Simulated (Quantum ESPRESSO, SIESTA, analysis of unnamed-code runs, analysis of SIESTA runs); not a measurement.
# Levels of V_Cl in RbCl (Fm-3m), rung by rung (SIESTA), part 3 of 5

We place the charge-transition levels of V_Cl in RbCl (Fm-3m) with atom-centred orbitals, then repeat the energies at other levels of method to see what holds. Model: a cell of 72 host atoms with 1 Cl taken out.

SIESTA 5.4.2; SIESTA numerical-orbital DFT, PBEsol, DZP basis, PseudoDojo 0.4.1 potentials converted to PSML; charged supercells in a uniform background, point-charge correction with alignment at far sites.

So far. Step 2 (Band edges): The gap at this level is 4.64 eV. Step 3 (Relaxing each charge state): Against the host's sites the lattice moves most at charge +1 (0.23 Å); the smallest move among the states is 0.04 Å.

## Step 4: Corrections and levels

A charged cell interacts with its images and the background. The point-charge term, screened by the static dielectric constant, takes that out, and the potential far from the defect is aligned with the host's. Chemical potentials: Cl (Cl2 molecule) and Rb (bcc), run alike.

By state, in eV; the first energy still holds the atoms taken out or put in:

| charge | moment (μB) | energy over the host, electrons at the valence top | point-charge term | potential shift at far sites | its spread | correction |
| --- | --- | --- | --- | --- | --- | --- |
| −1 | 0 | 453.575 | 0.275 | 0.069 | 0.016 | 0.206 |
| 0 | 1 | 449.114 | 0.000 | - | - | 0.000 |
| +1 | 0 | 445.105 | 0.275 | 0.036 | 0.037 | 0.311 |

Potentials at atomic sites for charge −1, some of the atoms; distances and the model charge refer to the site on which the defect was built:

| atom | distance from that site (Å) | potential less the host's (eV) | point-charge model (eV) |
| --- | --- | --- | --- |
| Rb60 | 3.287 | 0.067 | 0.285 |
| Cl61 | 4.708 | 0.052 | 0.079 |
| Cl36 | 4.725 | 0.027 | 0.049 |
| Rb70 | 5.736 | 0.013 | -0.005 |
| Cl67 | 6.650 | -0.029 | -0.067 |
| Rb19 | 7.416 | -0.032 | -0.105 |
| Rb25 | 7.419 | -0.025 | -0.105 |
| Rb48 | 7.421 | -0.019 | -0.099 |
| Cl65 | 8.134 | -0.044 | -0.120 |
| Cl4 | 8.135 | -0.021 | -0.082 |
| Cl18 | 10.496 | -0.059 | -0.141 |

Over the charge states the far sites scatter by a standard deviation of up to 0.04 eV about the model once its mean shift is taken off, which is the uncertainty of the alignment.

Limit set by the element alone; other compounds of these elements are not counted. Chemical potentials from the elements' reference states: Cl 0.00 eV, Rb -4.18 eV. Formation energies (Cl-rich), with the Fermi level at the valence top and at the conduction bottom (gap 4.64 eV):

| charge | at valence top (eV) | at conduction bottom (eV) | correction included (eV) |
| --- | --- | --- | --- |
| +1 | 0.97 | 5.61 | 0.31 |
| 0 | 4.67 | 4.67 | 0.00 |
| −1 | 9.33 | 4.69 | 0.21 |

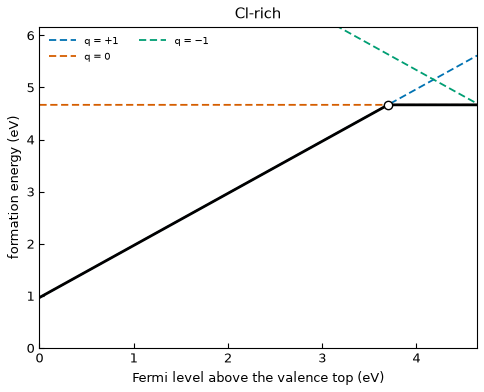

Formation energy against Fermi level; the thick line follows the lowest charge state and circles mark the transition levels.

Limit set by the element alone; other compounds of these elements are not counted. Chemical potentials from the elements' reference states: Rb 0.00 eV, Cl -4.18 eV. Formation energies (Rb-rich), with the Fermi level at the valence top and at the conduction bottom (gap 4.64 eV):

| charge | at valence top (eV) | at conduction bottom (eV) | correction included (eV) |
| --- | --- | --- | --- |
| +1 | -3.21 | 1.43 | 0.31 |
| 0 | 0.49 | 0.49 | 0.00 |
| −1 | 5.16 | 0.51 | 0.21 |

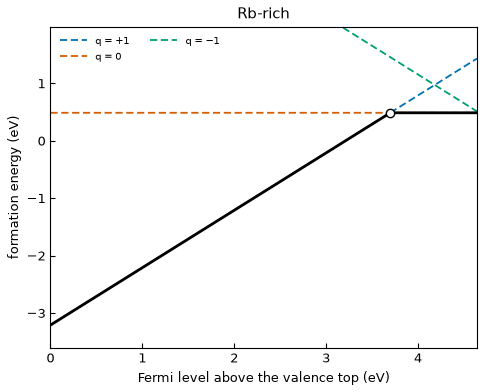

Formation energy against Fermi level; the thick line follows the lowest charge state and circles mark the transition levels.

So at this level: (+1/0) at 3.70 eV (4.01 without the correction) and (0/−1) at 4.67 eV (4.46 without the correction), in a gap of 4.64 eV. (0/−1) lies outside the gap, so the charge beyond is not the lowest at any Fermi level in the gap, within the error of the correction.

## Step 5: SIESTA, PBEsol, DZP, mesh 300 Ry, energy shift 0.02 Ry, with orbitals at the vacancy, k = ¼

The orbitals' energy shift goes from 0.005 to 0.02 Ry on the same structures. A larger shift confines the orbitals more: the run is cheaper, and the tails that carry anions and vacancy electrons are cut.

defect.fdf

```
SystemName                      Rb36Cl35
SystemLabel                     defect
NumberOfSpecies                 3
NumberOfAtoms                   72
%block ChemicalSpeciesLabel
  1   37 Rb
  2   17 Cl
  3  -17 Cl_ghost
%endblock ChemicalSpeciesLabel
LatticeConstant                 1.0 Ang
%block LatticeVectors
     0.000399000     9.958464000     9.958464000
     9.958464000     0.000399000     9.958464000
    13.277952000    13.277952000     0.000532000
%endblock LatticeVectors
AtomicCoordinatesFormat         Fractional
%block AtomicCoordinatesAndAtomicSpecies
    -0.000654270    -0.001026732     0.002254710  1
     0.167088410     0.167207811     0.124289150  2
     0.000592905     0.000854602     0.248221054  1
[... 35 atom lines left out ...]
     0.500348620     0.499793493     0.869873370  2
[... 5 atom lines left out ...]
     0.499977255     0.827046319     0.625035135  2
[... 1 atom line left out ...]
     0.499815569     0.833852252     0.874096694  2
[... 13 atom lines left out ...]
     0.826905081     0.499812318     0.625077052  2
[... 1 atom line left out ...]
     0.834071819     0.499878078     0.874006651  2
[... 5 atom lines left out ...]
     0.833707281     0.833542792     0.624377725  2
[... 2 atom lines left out ...]
     0.499999975     0.499999975     0.624999981  3
%endblock AtomicCoordinatesAndAtomicSpecies
%block kgrid.MonkhorstPack
    1   0   0  0.25
    0   1   0  0.25
    0   0   1  0.25
%endblock kgrid.MonkhorstPack
XC.Functional                   GGA
XC.Authors                      PBEsol
PAO.BasisSize                   DZP
PAO.EnergyShift                 0.02 Ry
Mesh.Cutoff                     300 Ry
NetCharge                       1.0
OccupationFunction              FD
ElectronicTemperature           0.01 eV
MaxSCFIterations                150
SCF.MustConverge                true
SCF.Mixer.Method                Pulay
SCF.Mixer.Weight                0.2
SCF.Mixer.History               10
SCF.DM.Tolerance                1.0e-4
SCF.H.Tolerance                 1.0e-3 eV
WriteForces                     true
Charge.Mulliken                 end
SaveRho                         true
SaveElectrostaticPotential      true
Charge.Hirshfeld                end
Charge.Voronoi                  end
```

Launch:

```console
OMP_NUM_THREADS=1 siesta defect.fdf > defect.out
```

Log:

```text
Version         : 5.4.2

                           ***********************
                           *  WELCOME TO SIESTA  *
                           ***********************

[...]
reinit: Reading from file defect.fdf

reinit: -----------------------------------------------------------------------
reinit: System Name: Rb36Cl35
reinit: -----------------------------------------------------------------------
reinit: System Label: defect
reinit: -----------------------------------------------------------------------

initatom: Reading input for the pseudopotentials and atomic orbitals ----------
Species number:   1 Atomic number:   37 Label: Rb
Species number:   2 Atomic number:   17 Label: Cl
Species number:   3 Atomic number:  -17 Label: Cl_ghost (floating PAOs)

[... pseudopotential checks and orbital generation ...]

prinput: Basis input

PAO.BasisType split

%block ChemicalSpeciesLabel
    1   37 Rb                      # Species index, atomic number, species label
    2   17 Cl                      # Species index, atomic number, species label
    3  -17 Cl_ghost                # Species index, atomic number, species label
%endblock ChemicalSpeciesLabel

%block PAO.Basis                 # Define Basis set
# WARNING: This information might be incomplete!
Rb                    4                    # Species label, number of l-shells
 n=4   0   1                         # n, l, Nzeta
   3.511
   1.000
 n=5   0   2                         # n, l, Nzeta
   9.279      7.378
   1.000      1.000
 n=4   1   1                         # n, l, Nzeta
   4.172
   1.000
 n=5   1   1                         # n, l, Nzeta
   9.279
   1.000
Cl                    2                    # Species label, number of l-shells
 n=3   0   2                         # n, l, Nzeta
[...]
(Free)E + p*V (eV/cell)   -42159.1550
Target enthalpy (eV/cell)   -42117.9802
[...]
siesta: Final energy (eV):
siesta:  Band Struct. =   -8161.263125
siesta:       Kinetic =   12593.909466
siesta:       Hartree =    8176.125547
siesta:         Exch. =  -10233.626286
siesta:         Corr. =    -912.655477
siesta:   Exch.-corr. =  -11146.281763
siesta:  Ion-electron =  -28179.368724
siesta:       Ion-ion =  -23562.364764
siesta:         Total =  -42117.980237
siesta:         Fermi =      -5.242369
[...]
siesta: Atomic forces (eV/Ang):
siesta:      1   -0.010279   -0.014016   -0.001743
siesta:      2   -0.005285   -0.003931    0.008766
siesta:      3    0.005805    0.011316    0.000823
[...]
siesta:     71    0.006420    0.005805   -0.010008
siesta:     72   -0.000466   -0.000699    0.000280
siesta: ----------------------------------------
siesta:    Tot    0.000906    0.000436   -0.000590
[...]
siesta: Stress tensor (static) (eV/Ang**3):
siesta:     0.015696    0.000048   -0.000182
siesta:     0.000048    0.015684   -0.000181
siesta:    -0.000182   -0.000181    0.015526
[...]
siesta: Cell volume =       2633.417418 Ang**3
[...]
siesta: Pressure (static):
siesta:                Solid            Molecule  Units
siesta:          -0.00017029         -0.00017109  Ry/Bohr**3
siesta:          -0.01563548         -0.01570896  eV/Ang**3
siesta:         -25.05080838        -25.16852075  kBar
[...]
mulliken: Qtot =      568.000

Mulliken Atomic Populations:
Atom #   charge [q] valence [e]  Species
     1    -0.035336    9.035336  Rb
     2     0.039057    6.960943  Cl
     3    -0.034862    9.034862  Rb
     4     0.042361    6.957639  Cl
     5    -0.007731    9.007731  Rb
     6     0.044560    6.955440  Cl
[...]
68     0.066279    8.933721  Rb
    69     0.044611    6.955389  Cl
    70    -0.041529    9.041529  Rb
    71     0.042333    6.957667  Cl
    72     7.017025   -0.017025  Cl_ghost
 Total     8.000000

[...]
Job completed
```

On the kept structures the largest force at this level is 0.07 eV/Å, so they are close to rest here too.

By state, in eV; the first energy still holds the atoms taken out or put in:

| charge | moment (μB) | energy over the host, electrons at the valence top | point-charge term | potential shift at far sites | its spread | correction |
| --- | --- | --- | --- | --- | --- | --- |
| −1 | 0 | 452.700 | 0.275 | 0.059 | 0.014 | 0.216 |
| 0 | 1 | 448.397 | 0.000 | - | - | 0.000 |
| +1 | 0 | 444.563 | 0.275 | 0.029 | 0.039 | 0.303 |

Against the first level the gap goes from 4.64 to 4.54 eV, and the level that moves most, (+1/0), from 3.70 to 3.53 eV; counted from the conduction bottom it moves by 0.06 eV, so it follows the conduction band more closely, by this count alone (no common zero is set between the two levels of method).

## Step 6: SIESTA, PBEsol, DZP, mesh 300 Ry, energy shift 0.01 Ry, with orbitals at the vacancy, k = ¼

The orbitals' energy shift goes from 0.005 to 0.01 Ry on the same structures. A larger shift confines the orbitals more: the run is cheaper, and the tails that carry anions and vacancy electrons are cut.

defect.fdf, as its differences from that of step 5:

```diff
@@ -43,3 +43,3 @@
 PAO.BasisSize                   DZP
-PAO.EnergyShift                 0.02 Ry
+PAO.EnergyShift                 0.01 Ry
 Mesh.Cutoff                     300 Ry
```

Log:

```text
Version         : 5.4.2

                           ***********************
                           *  WELCOME TO SIESTA  *
                           ***********************

[...]
reinit: Reading from file defect.fdf

reinit: -----------------------------------------------------------------------
reinit: System Name: Rb36Cl35
reinit: -----------------------------------------------------------------------
reinit: System Label: defect
reinit: -----------------------------------------------------------------------

initatom: Reading input for the pseudopotentials and atomic orbitals ----------
Species number:   1 Atomic number:   37 Label: Rb
Species number:   2 Atomic number:   17 Label: Cl
Species number:   3 Atomic number:  -17 Label: Cl_ghost (floating PAOs)

[... pseudopotential checks and orbital generation ...]

prinput: Basis input

PAO.BasisType split

%block ChemicalSpeciesLabel
    1   37 Rb                      # Species index, atomic number, species label
    2   17 Cl                      # Species index, atomic number, species label
    3  -17 Cl_ghost                # Species index, atomic number, species label
%endblock ChemicalSpeciesLabel

%block PAO.Basis                 # Define Basis set
# WARNING: This information might be incomplete!
Rb                    4                    # Species label, number of l-shells
 n=4   0   1                         # n, l, Nzeta
   3.767
   1.000
 n=5   0   2                         # n, l, Nzeta
  10.276      7.969
   1.000      1.000
 n=4   1   1                         # n, l, Nzeta
   4.520
   1.000
 n=5   1   1                         # n, l, Nzeta
  10.276
   1.000
Cl                    2                    # Species label, number of l-shells
 n=3   0   2                         # n, l, Nzeta
[...]
1    0.016817    0.014652   -0.027547
     2   -0.006018   -0.004719    0.014518
     3   -0.020859   -0.016422    0.027327
[...]
71    0.002271    0.001450   -0.002661
    72   -0.000368   -0.000427    0.000084
   Tot   -0.001393   -0.001223    0.000101
   Max    0.035917
   Res    0.008451    sqrt( Sum f_i^2 / 3N )
   Max    0.035917    constrained
[...]
Stress tensor Voigt[x,y,z,yz,xz,xy] (kbar):        4.07        4.05        3.66       -0.21       -0.22        0.15
(Free)E + p*V (eV/cell)   -42165.2497
Target enthalpy (eV/cell)   -42158.7966
[...]
siesta: Final energy (eV):
siesta:  Band Struct. =   -8546.894852
siesta:       Kinetic =   12476.486042
siesta:       Hartree =    8103.924381
siesta:         Exch. =  -10211.515440
siesta:         Corr. =    -912.199534
siesta:   Exch.-corr. =  -11123.714974
siesta:  Ion-electron =  -28331.061146
siesta:       Ion-ion =  -23284.430948
siesta:         Total =  -42158.796645
siesta:         Fermi =      -3.340851
[...]
siesta: Stress tensor (static) (eV/Ang**3):
siesta:     0.002541    0.000095   -0.000134
siesta:     0.000095    0.002528   -0.000133
siesta:    -0.000134   -0.000133    0.002283
[...]
siesta: Cell volume =       2633.417418 Ang**3
[...]
siesta: Pressure (static):
siesta:                Solid            Molecule  Units
siesta:          -0.00002669         -0.00002608  Ry/Bohr**3
siesta:          -0.00245045         -0.00239487  eV/Ang**3
siesta:          -3.92604831         -3.83699685  kBar
[...]
mulliken: Qtot =      568.000

Mulliken Atomic Populations:
Atom #   charge [q] valence [e]  Species
     1     0.190553    8.809447  Rb
     2    -0.196432    7.196432  Cl
     3     0.190909    8.809091  Rb
     4    -0.194464    7.194464  Cl
     5     0.229824    8.770176  Rb
     6    -0.193100    7.193100  Cl
[...]
68     0.279275    8.720725  Rb
    69    -0.192910    7.192910  Cl
    70     0.173337    8.826663  Rb
    71    -0.194617    7.194617  Cl
    72     7.009132   -0.009132  Cl_ghost
 Total     8.000000

[...]
Job completed
```

On the kept structures the largest force at this level is 0.04 eV/Å, so they are close to rest here too.

By state, in eV; the first energy still holds the atoms taken out or put in:

| charge | moment (μB) | energy over the host, electrons at the valence top | point-charge term | potential shift at far sites | its spread | correction |
| --- | --- | --- | --- | --- | --- | --- |
| −1 | 0 | 453.313 | 0.275 | 0.065 | 0.015 | 0.210 |
| 0 | 1 | 448.891 | 0.000 | - | - | 0.000 |
| +1 | 0 | 444.948 | 0.275 | 0.032 | 0.039 | 0.307 |

Against the first level the gap goes from 4.64 to 4.62 eV, and the level that moves most, (+1/0), from 3.70 to 3.64 eV.

## Step 7: SIESTA, PBEsol, DZP, mesh 300 Ry, energy shift 0.002 Ry, with orbitals at the vacancy, k = ¼

The orbitals' energy shift goes from 0.005 to 0.002 Ry on the same structures. A smaller shift lets the orbitals reach further, at a higher cost; if the levels stay, the first range was enough.

defect.fdf, as its differences from that of step 6:

```diff
@@ -43,3 +43,3 @@
 PAO.BasisSize                   DZP
-PAO.EnergyShift                 0.01 Ry
+PAO.EnergyShift                 0.002 Ry
 Mesh.Cutoff                     300 Ry
```

Log:

```text
Version         : 5.4.2

                           ***********************
                           *  WELCOME TO SIESTA  *
                           ***********************

[...]
reinit: Reading from file defect.fdf

reinit: -----------------------------------------------------------------------
reinit: System Name: Rb36Cl35
reinit: -----------------------------------------------------------------------
reinit: System Label: defect
reinit: -----------------------------------------------------------------------

initatom: Reading input for the pseudopotentials and atomic orbitals ----------
Species number:   1 Atomic number:   37 Label: Rb
Species number:   2 Atomic number:   17 Label: Cl
Species number:   3 Atomic number:  -17 Label: Cl_ghost (floating PAOs)

[... pseudopotential checks and orbital generation ...]

prinput: Basis input

PAO.BasisType split

%block ChemicalSpeciesLabel
    1   37 Rb                      # Species index, atomic number, species label
    2   17 Cl                      # Species index, atomic number, species label
    3  -17 Cl_ghost                # Species index, atomic number, species label
%endblock ChemicalSpeciesLabel

%block PAO.Basis                 # Define Basis set
# WARNING: This information might be incomplete!
Rb                    4                    # Species label, number of l-shells
 n=4   0   1                         # n, l, Nzeta
   4.334
   1.000
 n=5   0   2                         # n, l, Nzeta
  12.529      9.023
   1.000      1.000
 n=4   1   1                         # n, l, Nzeta
   5.328
   1.000
 n=5   1   1                         # n, l, Nzeta
  12.529
   1.000
Cl                    2                    # Species label, number of l-shells
 n=3   0   2                         # n, l, Nzeta
[...]
(Free)E + p*V (eV/cell)   -42189.3298
Target enthalpy (eV/cell)   -42188.5030
[...]
siesta: Final energy (eV):
siesta:  Band Struct. =   -9021.750734
siesta:       Kinetic =   12408.832673
siesta:       Hartree =    8070.393192
siesta:         Exch. =  -10203.706524
siesta:         Corr. =    -911.998739
siesta:   Exch.-corr. =  -11115.705263
siesta:  Ion-electron =  -28682.821704
siesta:       Ion-ion =  -22869.201881
siesta:         Total =  -42188.502982
siesta:         Fermi =      -6.732934
[...]
siesta: Atomic forces (eV/Ang):
siesta:      1    0.013810    0.011595   -0.020111
siesta:      2   -0.004416   -0.003367    0.014395
siesta:      3   -0.016800   -0.012876    0.019142
[...]
siesta:     71    0.004433    0.003562   -0.002216
siesta:     72   -0.000099   -0.000132    0.000064
siesta: ----------------------------------------
siesta:    Tot   -0.000265    0.001578   -0.001702
[...]
siesta: Stress tensor (static) (eV/Ang**3):
siesta:     0.000351    0.000104   -0.000013
siesta:     0.000104    0.000336   -0.000011
siesta:    -0.000013   -0.000011    0.000255
[...]
siesta: Cell volume =       2633.417418 Ang**3
[...]
siesta: Pressure (static):
siesta:                Solid            Molecule  Units
siesta:          -0.00000342         -0.00000593  Ry/Bohr**3
siesta:          -0.00031397         -0.00054465  eV/Ang**3
siesta:          -0.50303846         -0.87262456  kBar
[...]
mulliken: Qtot =      568.000

Mulliken Atomic Populations:
Atom #   charge [q] valence [e]  Species
     1     0.650300    8.349700  Rb
     2    -0.623460    7.623460  Cl
     3     0.650234    8.349766  Rb
     4    -0.622158    7.622158  Cl
     5     0.632014    8.367986  Rb
     6    -0.621050    7.621050  Cl
[...]
68     0.652220    8.347780  Rb
    69    -0.620915    7.620915  Cl
    70     0.616902    8.383098  Rb
    71    -0.622239    7.622239  Cl
    72     6.995240    0.004760  Cl_ghost
 Total     8.000000

[...]
Job completed
```

On the kept structures the largest force at this level is 0.07 eV/Å, so they are close to rest here too.

By state, in eV; the first energy still holds the atoms taken out or put in:

| charge | moment (μB) | energy over the host, electrons at the valence top | point-charge term | potential shift at far sites | its spread | correction |
| --- | --- | --- | --- | --- | --- | --- |
| −1 | 0 | 453.771 | 0.275 | 0.073 | 0.018 | 0.202 |
| 0 | 1 | 449.264 | 0.000 | - | - | 0.000 |
| +1 | 0 | 445.152 | 0.275 | 0.038 | 0.036 | 0.313 |

Against the first level the gap goes from 4.64 to 4.68 eV, and the level that moves most, (+1/0), from 3.70 to 3.80 eV.

(Continued in part 4 of 5.)

[Logs are printed without paths, hosts, clocks, repeated set-up lines and the standing remarks that a program may print on its own settings, such as how far it seeks lower states.]

[Hosts, paths, dates, database ids (printed as entryN), source tags and the programs' standing remarks are cut or masked in the printed files.]

[For some hosts the program warned that the k-mesh of the response run may be too coarse for force constants and the static dielectric constant; such warnings are not shown here.]

[Charge tables in the logs are Mulliken or Hirshfeld populations, whose sizes and signs can differ; where basis functions stand at a vacancy, SIESTA counts their charge against the missing atom's valence.]

[In relaxation paths of CP2K, step 0 can be the structure after the first move, since the trajectory file begins there, and the last row can be the final structure solved once more.]

[This study's Quantum ESPRESSO runs used version 7.5.]
